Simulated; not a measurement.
# Band structures of MoSe₂ and WSe₂

MoSe₂ and WSe₂ in single layers of one structure, both from a PBE calculation with spin–orbit coupling by the program. They differ in one element alone, Mo and W, which stand in one column of the periodic table. Each panel has its zero at its own valence-band top.

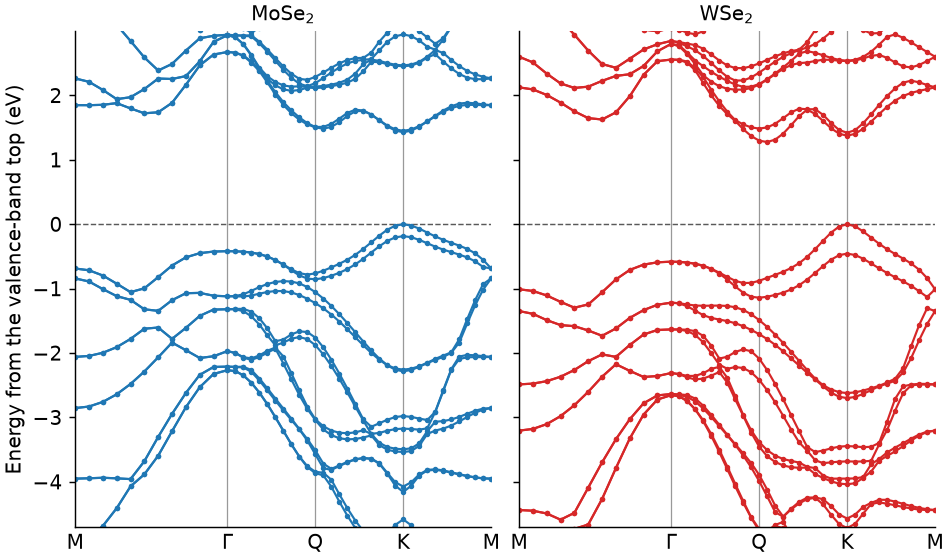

| compound | a (Å) | gap on the path (eV) | kind | valence top | conduction bottom |
| --- | --- | --- | --- | --- | --- |
| MoSe₂ | 3.29 | 1.43 | direct | K | K |
| WSe₂ | 3.29 | 1.28 | indirect | K | between Q and K (about 9 % of the way from Q) |

From MoSe₂ to WSe₂ the gap falls, from 1.43 to 1.28 eV. MoSe₂ is direct and WSe₂ is indirect. Spin–orbit coupling is included.

Wall times of the underlying runs (SCF and bands, 3 atoms), all on 4 threads of Arm Neoverse V1, shared host:

| level | formula | k-mesh | cutoff | wall time |
| --- | --- | --- | --- | --- |
| PBE+D3(BJ), spin-orbit | MoSe2 | 12×12×1 | 420 eV | 43 s |
| PBE, spin-orbit | WSe2 | 18×18×1 | 600 eV | 1.7 min |
